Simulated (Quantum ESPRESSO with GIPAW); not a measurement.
# MgH12Br2O6: from the crystal structure to its NMR spectrum, part 2 of 2

Wanted: NMR shieldings for each site of MgH12Br2O6.

Quantum ESPRESSO with GIPAW; PBEsol.

So far. Step 2 (Ground state): It converged in 30 cycles to an estimated accuracy of 3e-11 Ry, on 10 irreducible k-points.

### Step 3. Magnetic response

Level of this step: DFT, PBEsol, plane-wave PAW (pslibrary 1.0.0 recipes), scalar-relativistic, GIPAW shieldings (Quantum ESPRESSO with GIPAW).

A uniform field breaks periodicity, so gipaw.x applies it as a wave of small q and takes the limit. It solves for the first-order states, builds the induced current and gets the field at each nucleus by Biot–Savart; the PAW spheres add what the smooth waves miss near the nuclei. pawproj makes the reconstruction use the PAW data sets' own projectors.

nmr.in reads:

```
&inputgipaw
  job = 'nmr'
  prefix = 'x'
  tmp_dir = './tmp/'
  restart_mode = 'from_scratch'
  verbosity = 'low'
  q_gipaw = 0.01
  spline_ps = .true.
  conv_threshold = 1.0d-11
  use_nmr_macroscopic_shape = .false.
  pawproj(1) = .true.
  pawproj(2) = .true.
  pawproj(3) = .true.
  pawproj(4) = .true.
/
```

Launch:

```
$ mpirun -np 4 gipaw.x -in nmr.in > nmr.out
```

Log:

```text
[banner, memory and clock lines left out]
[a note of our patched build left out]

     Parallelizing q-star over 1 images

     IMPORTANT: XC functional enforced from input :
     Exchange-correlation= PBESOL
                           (   1   4  10   8   0   0   0)
     Any further DFT definition will be discarded
     Please, verify this is what you really want

     In Br.pbesol-dn-kjpaw_psl.1.0.0-gipaw.UPF the largest augmentation function (projectors 1 and 2, L = 0) is 11.3 times
     as large as its charge; the limit is 4.5
     Functions over the limit replaced by smooth ones with the moment of the charge, as in the saved run: 1

     Check: negative core charge=   -0.000005
[...]
projs nearly linearly dependent: l=0  n1,n2= 1, 2  s=  0.99970544
[...]
alpha_pv=    144.5909 eV

     spline_ps is .false., expect some extrapolation errors

     q-space interpolation up to    78.00 Rydberg

     GIPAW job: nmr
     NMR macroscopic correction: no
[...]
Computing the magnetic susceptibility     isolve=0    ethr=  0.1000E-10
     Starting from scratch
     k-point #    1 of    10      pool #  1    cpu time:       1.9
[...]
End of magnetic susceptibility calculation

     f-sum rule (1st term):
           -70.0068         -0.0000          0.0500
             0.0000        -69.8693          0.0000
             0.0500         -0.0000        -69.9538

     f-sum rule (2nd term):
            -1.1249          0.0000         -0.0499
             0.0000         -1.2575          0.0000
            -0.0499          0.0000         -1.1699

     f-sum rule (should be   -71.1175):
           -71.1317         -0.0000          0.0001
             0.0000        -71.1268          0.0000
             0.0001         -0.0000        -71.1236

[... susceptibilities left out ...]
     Contributions to the NMR chemical shifts: -------------------------------

     Macroscopic shape contribution in ppm:                    0.00
             0.0000          0.0000          0.0000
             0.0000          0.0000          0.0000
             0.0000          0.0000          0.0000

     Core contribution in ppm:

     Atom  1  Br  pos: (  0.270504 -0.000000  0.369593)  core sigma:        2720.15
     Atom  2  Br  pos: (  1.294668 -0.000000  0.598724)  core sigma:        2720.15
     Atom  3  Mg  pos: (  0.813493  0.000000  0.000000)  core sigma:         412.20
     Atom  4  O   pos: (  0.825550 -0.229254  0.756400)  core sigma:         270.50
     Atom  5  O   pos: (  0.825550  0.229254  0.756400)  core sigma:         270.50
     Atom  6  O   pos: (  0.739621  0.229254  0.211917)  core sigma:         270.50
     Atom  7  O   pos: (  0.739621 -0.229254  0.211917)  core sigma:         270.50
     Atom  8  O   pos: (  0.447721  0.000000  0.870562)  core sigma:         270.50
     Atom  9  O   pos: (  1.117450 -0.000000  0.097756)  core sigma:         270.50
     Atom 10  H   pos: (  0.395754  0.000000  0.002327)  core sigma:           0.00
     Atom 11  H   pos: (  1.169418 -0.000000  0.965991)  core sigma:           0.00
     Atom 12  H   pos: (  0.947520 -0.227740  0.667477)  core sigma:           0.00
     Atom 13  H   pos: (  0.947520  0.227740  0.667477)  core sigma:           0.00
     Atom 14  H   pos: (  0.617652  0.227740  0.300841)  core sigma:           0.00
     Atom 15  H   pos: (  0.617652 -0.227740  0.300841)  core sigma:           0.00
     Atom 16  H   pos: (  0.729954 -0.336706  0.705345)  core sigma:           0.00
     Atom 17  H   pos: (  0.729954  0.336706  0.705345)  core sigma:           0.00
     Atom 18  H   pos: (  0.835217  0.336706  0.262973)  core sigma:           0.00
     Atom 19  H   pos: (  0.835217 -0.336706  0.262973)  core sigma:           0.00
     Atom 20  H   pos: (  0.390330  0.000000  0.729857)  core sigma:           0.00
     Atom 21  H   pos: (  1.174842 -0.000000  0.238461)  core sigma:           0.00

     Bare contribution in ppm:

     Atom  1  Br  pos: (  0.270504 -0.000000  0.369593)  bare sigma:         105.71
[...]
Atom  2  Br  pos: (  1.294668 -0.000000  0.598724)  bare sigma:         105.71
[...]
Atom  3  Mg  pos: (  0.813493  0.000000  0.000000)  bare sigma:          95.28
[...]
Atom  4  O   pos: (  0.825550 -0.229254  0.756400)  bare sigma:          70.84
[...]
Atom  5  O   pos: (  0.825550  0.229254  0.756400)  bare sigma:          70.84
[...]
Atom  6  O   pos: (  0.739621  0.229254  0.211917)  bare sigma:          70.84
[...]
Atom  7  O   pos: (  0.739621 -0.229254  0.211917)  bare sigma:          70.84
[...]
Atom  8  O   pos: (  0.447721  0.000000  0.870562)  bare sigma:          72.38
[...]
Atom  9  O   pos: (  1.117450 -0.000000  0.097756)  bare sigma:          72.38
[...]
Atom 10  H   pos: (  0.395754  0.000000  0.002327)  bare sigma:          17.32
[...]
Atom 11  H   pos: (  1.169418 -0.000000  0.965991)  bare sigma:          17.32
[...]
Atom 12  H   pos: (  0.947520 -0.227740  0.667477)  bare sigma:          18.11
[...]
Atom  2  Br  pos: (  1.294668 -0.000000  0.598724)  para_lq sigma:        -546.50
[...]
Atom  3  Mg  pos: (  0.813493  0.000000  0.000000)  para_lq sigma:        -361.84
[...]
Atom  4  O   pos: (  0.825550 -0.229254  0.756400)  para_lq sigma:        -202.64
[...]
Atom  5  O   pos: (  0.825550  0.229254  0.756400)  para_lq sigma:        -202.64
[...]
Atom  6  O   pos: (  0.739621  0.229254  0.211917)  para_lq sigma:        -202.64
[...]
Atom  7  O   pos: (  0.739621 -0.229254  0.211917)  para_lq sigma:        -202.64
[...]
Atom  8  O   pos: (  0.447721  0.000000  0.870562)  para_lq sigma:        -202.62
[...]
Atom  9  O   pos: (  1.117450 -0.000000  0.097756)  para_lq sigma:        -202.62
[...]
Atom 10  H   pos: (  0.395754  0.000000  0.002327)  para_lq sigma:           0.00
[...]
Atom 11  H   pos: (  1.169418 -0.000000  0.965991)  para_lq sigma:           0.00
[...]
Atom 12  H   pos: (  0.947520 -0.227740  0.667477)  para_lq sigma:           0.00
[...]
Atom 13  H   pos: (  0.947520  0.227740  0.667477)  para_lq sigma:           0.00
[...]
Atom 14  H   pos: (  0.617652  0.227740  0.300841)  para_lq sigma:           0.00
[...]
Atom 15  H   pos: (  0.617652 -0.227740  0.300841)  para_lq sigma:           0.00
[...]
Atom 16  H   pos: (  0.729954 -0.336706  0.705345)  para_lq sigma:           0.00
[...]
Atom 17  H   pos: (  0.729954  0.336706  0.705345)  para_lq sigma:           0.00
[...]
Atom 18  H   pos: (  0.835217  0.336706  0.262973)  para_lq sigma:           0.00
[...]
Atom 19  H   pos: (  0.835217 -0.336706  0.262973)  para_lq sigma:           0.00
[...]
Atom 20  H   pos: (  0.390330  0.000000  0.729857)  para_lq sigma:           0.00
[...]
Atom 21  H   pos: (  1.174842 -0.000000  0.238461)  para_lq sigma:           0.00
[...]
Total NMR chemical shifts in ppm: ---------------------------------------
     (adopting the Simpson convention for anisotropy and asymmetry)-----------

     Atom  1  Br  pos: (  0.270504 -0.000000  0.369593)  Total sigma:        2636.89
          2672.3155          0.0000        -18.2850
             0.0000       2630.3576          0.0000
           -21.3900         -0.0000       2608.0073

     Br      1    anisotropy:     61.57    eta:    0.6816
[...]
Atom  2  Br  pos: (  1.294668 -0.000000  0.598724)  Total sigma:        2636.89
[... its tensor is left out ...]
     Atom  3  Mg  pos: (  0.813493  0.000000  0.000000)  Total sigma:         558.03
           557.2939          0.0000          0.5699
            -0.0000        558.9329         -0.0000
             1.7250          0.0000        557.8701

     Mg      3    anisotropy:     -2.45    eta:    0.1028
[...]
Atom  4  O   pos: (  0.825550 -0.229254  0.756400)  Total sigma:         249.25
           269.0598         29.6695         -7.2900
            30.6632        248.1000         12.1700
            -6.4036         12.8169        230.6008

     O       4    anisotropy:     61.96    eta:    0.6913
[...]
Atom  5  O   pos: (  0.825550  0.229254  0.756400)  Total sigma:         249.25
[... its tensor is left out ...]
     Atom  6  O   pos: (  0.739621  0.229254  0.211917)  Total sigma:         249.25
[... its tensor is left out ...]
     Atom  7  O   pos: (  0.739621 -0.229254  0.211917)  Total sigma:         249.25
[... its tensor is left out ...]
     Atom  8  O   pos: (  0.447721  0.000000  0.870562)  Total sigma:         254.55
           242.9901         -0.0000         -9.1327
            -0.0000        220.9417         -0.0000
            -4.9499          0.0000        299.7052

     O       8    anisotropy:     69.03    eta:    0.4604
[...]
Atom  9  O   pos: (  1.117450 -0.000000  0.097756)  Total sigma:         254.55
[... its tensor is left out ...]
     Atom 10  H   pos: (  0.395754  0.000000  0.002327)  Total sigma:          18.29
            19.8235         -0.0000        -11.5468
             0.0000          7.8900          0.0000
            -9.8578          0.0000         27.1655

     H      10    anisotropy:     24.77    eta:    0.2598
[...]
Atom 11  H   pos: (  1.169418 -0.000000  0.965991)  Total sigma:          18.29
[... its tensor is left out ...]
     Atom 12  H   pos: (  0.947520 -0.227740  0.667477)  Total sigma:          19.09
            26.8593          3.9911         -8.4111
             2.9430         13.6940          1.9292
            -9.6721          1.2159         16.7071

     H      12    anisotropy:     19.99    eta:    0.4875
[...]
Atom 13  H   pos: (  0.947520  0.227740  0.667477)  Total sigma:          19.09
[... its tensor is left out ...]
     Atom 14  H   pos: (  0.617652  0.227740  0.300841)  Total sigma:          19.09
[... its tensor is left out ...]
     Atom 15  H   pos: (  0.617652 -0.227740  0.300841)  Total sigma:          19.09
[... its tensor is left out ...]
     Atom 16  H   pos: (  0.729954 -0.336706  0.705345)  Total sigma:          17.05
            20.8033         12.8712          3.5999
            13.9734         20.4490          6.9833
             4.9565          7.9627          9.8940

     H      16    anisotropy:     29.39    eta:    0.2256
[...]
Atom 17  H   pos: (  0.729954  0.336706  0.705345)  Total sigma:          17.05
[... its tensor is left out ...]
     Atom 18  H   pos: (  0.835217  0.336706  0.262973)  Total sigma:          17.05
[... its tensor is left out ...]
     Atom 19  H   pos: (  0.835217 -0.336706  0.262973)  Total sigma:          17.05
[... its tensor is left out ...]
     Atom 20  H   pos: (  0.390330  0.000000  0.729857)  Total sigma:          17.53
            11.7389          0.0000          9.2110
            -0.0000          7.5889         -0.0000
             7.4179         -0.0000         33.2716

     H      20    anisotropy:     27.86    eta:    0.0707
[...]
Atom 21  H   pos: (  1.174842 -0.000000  0.238461)  Total sigma:          17.53
[... its tensor is left out ...]
```

Wall time 24 min (4 MPI ranks of Arm Neoverse V1, shared host); peak memory 0.99 GiB.

The f-sum rule is met to 0.014 of 71.1 (0.02 %). Converged shieldings require that this miss be small, but a small miss does not prove them. This build smooths some augmentation functions of the files as it reads them, which, it says, moves results; by how much was not measured here.

From the symmetric part of each tensor, with principal values σ11 ≤ σ22 ≤ σ33: σ_iso is their mean, the span is σ33 − σ11 and the skew 3(σ_iso − σ22)/span. (gipaw.x prints an anisotropy in another convention.)

```
site  atom no.  atoms in cell  σ_iso (ppm)  span (ppm)   skew
  Br         1              2         2637          76   0.26
  Mg         3              1        558.0         2.5  -0.87
O(1)         4              4        249.3        76.2   0.25
O(2)         8              2        254.5        79.6   0.47
H(1)        10              2        18.29       26.92   0.68
H(2)        12              4        19.09       23.24   0.44
H(3)        16              4        17.05       31.60   0.72
H(4)        20              2        17.53       28.52   0.91
```

The macroscopic shape term is switched off. For a spherical sample the valence susceptibility of this run would add about 8 ppm to every site, a rough estimate, since the susceptibility converges slowly and lacks part of the PAW terms. Differences within the crystal don't depend on it, but shieldings of different compounds can't be compared to better than a few ppm without it.

In this run the largest span is that of O(2) (site symmetry m), with principal values 220.9, 242.1 and 300.6 ppm.

17O, 25Mg and 81Br also have a quadrupolar coupling here. It is not given: on PAW files the efg job of this gipaw.x leaves out the augmentation charge of neighbouring atoms and can miss by tens of per cent.

### Step 4. From shieldings to shifts

A shielding is counted from the bare nucleus and a shift from a reference compound, with the opposite sign. A fitted line does better than one reference, as its slope takes up part of the functional's error. For ¹H and ⁷Li, with little paramagnetic shielding, slope and scatter come mostly from geometry, vibration and the shape term.

To turn shieldings into shifts, lines fitted to measured solids are used. 1H: δ = (29.71 − σ) / 1.204, zero at TMS, fitted to 11 measured values, from Ca(BH4)2, Ca(OH)2, CsH2PO4, LiBH4, LiH, MgH2, NaH, NaOH and NH4H2PO4, with a scatter of 0.61 ppm r.m.s., with σ taken with the shape term of a sphere (7.5 ppm here). Kinds of site that fitted badly were split off after the misses were seen, so the scatter is that of the points kept.

Covalently bonded atoms count as neighbours within 1.18 times the sum of their radii. Otherwise a cation's neighbours lie within 1.2 times its shortest bond (1.3 for large cations, each anion's radius taken off where they differ), and an anion's are the cations that count it.

```
site  atom no.  atoms in cell         surroundings     bonds (Å)  δ_iso (ppm)
  Br         1              2    no near neighbour             -            -
  Mg         3              1                 MgO6  2.07 to 2.08            -
O(1)         4              4  water; 3 neighbours  0.98 to 2.08            -
O(2)         8              2  water; 3 neighbours  0.98 to 2.07            -
H(1)        10              2           bound to O         0.984         3.25
H(2)        12              4           bound to O         0.981         2.59
H(3)        16              4           bound to O         0.991         4.28
H(4)        20              2           bound to O         0.987         3.88
```

The 2 O sites spread over 5.3 ppm in shielding, from O(1) (least shielded) to O(2). The 4 H sites spread over 2.04 ppm in shielding, from H(3) (least shielded) to H(2).

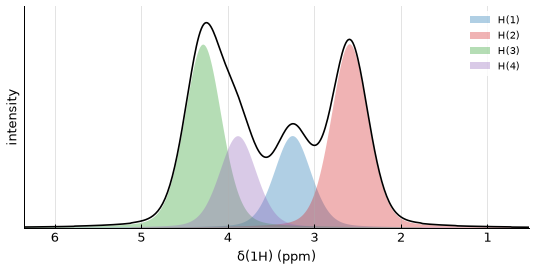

Simulated spectrum: 1H MAS at 100 kHz, 23.5 T (1000.6 MHz), lines broadened by 0.5 ppm; rigid lattice, with dipolar and J couplings left out. Lines over 1.5 % of the strongest (ppm: area): 4.28: 1.00, 3.88: 0.50, 3.25: 0.50, 2.59: 1.00.

At this broadening the 4 sites give 3 resolved isotropic lines.

### Step 5. What the settings change

Each row names what was changed: another functional shows how far the paramagnetic term hangs on the exchange-correlation form.

Changes of σ_iso (ppm) against the run above (PBEsol, cutoffs 65 and 390 Ry, mesh 3×3×3, 1.8 h). Times are CPU times of pw.x and gipaw.x together, on 4 MPI ranks of Arm Neoverse V1, shared host; on a shared host they are rough.

```
run  CPU time  f-sum miss     Br    Mg  O(1)  O(2)   H(1)   H(2)   H(3)
LDA     1.6 h       0.016  -44.6  -8.8  -4.7  -4.2  -0.37  -0.38  -0.33
```

### Step 6. Outcome

* 1H shift: 4.28, 3.88, 3.25, 2.59 ppm
* 17O shielding without shape term: 249.3, 254.5 ppm
* 25Mg shielding without shape term: 558.0 ppm
* 81Br shielding without shape term: 2637 ppm

In words: 1H has 4 sites, in the ratio 2:1:1:2: H(3) (bound to O) at a shift of 4.28, H(4) (bound to O) at a shift of 3.88, H(1) (bound to O) at a shift of 3.25 and H(2) (bound to O) at a shift of 2.59 ppm. The closest two lie 0.40 ppm apart, less than the scatter of the reference line; errors within one crystal cancel in part, but their order is not certain. A finer mesh and a higher cutoff were not carried through on these files. The largest change with the functional is 44.6 ppm in absolute shielding; part of that drops out once each functional has its own reference line. Hydrogen's values are less sure: spans of ¹H carry errors of some ppm on PAW files, the bulk susceptibility matters on its narrow scale, and it is treated as a fixed classical nucleus at 0 K. Groups such as H2O often reorient fast at room temperature, which averages anisotropies and couplings that this rigid-lattice calculation keeps whole. This build of gipaw.x prints that it is not audited and that its numbers are no references by themselves. It also reports spline_ps as false although the input sets it; why was not traced.

[Banner, clock, file and message-heading lines were taken out of the pw.x and gipaw.x logs.]

[Logs are printed without paths, hosts, clocks, repeated set-up lines and the standing remarks that a program may print on its own settings, such as how far it seeks lower states.]

[Hosts, paths, dates, database ids (printed as entryN), source tags and the programs' standing remarks are cut or masked in the printed files.]

[Where no reference line passes its bar on scatter, no shift is given, so a measured shift of this compound may stand uncompared.]

[This study's Quantum ESPRESSO runs used a patched development version (8.0dev).]
